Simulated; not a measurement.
# Nb on the Ba site in BaF₂: how the atoms around it move

Nb on the Ba site in BaF₂, a crystal with space group Fm3̄m: neutral, in a supercell of 54 atoms whose total spin moment was set to 1 μB. The atoms were relaxed with PBEsol.

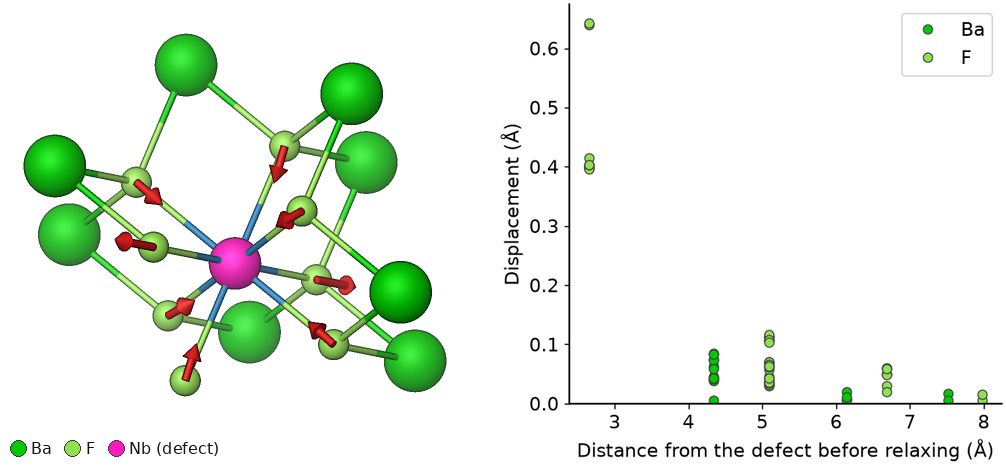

Left: the surroundings of the defect before relaxing, with arrows 2 times as long as the displacements. Right: how far each other atom moves.

The nearest neighbours of the Nb atom are eight F. Some of them move toward it and others away: F from 2.66 Å to 2.26–3.30 Å. The largest displacement of another atom is 0.64 Å; beyond 4.3 Å, half the shortest distance between a defect and its periodic image, no atom moves by more than 0.12 Å.

The run (relaxation of atoms, PBEsol, spin-polarised, Ba17NbF36, 54 atoms, k-mesh 1×1×1, cutoff 420 eV) took 2.6 min on 4 threads of Intel Xeon 6975P-C (Granite Rapids), shared host.
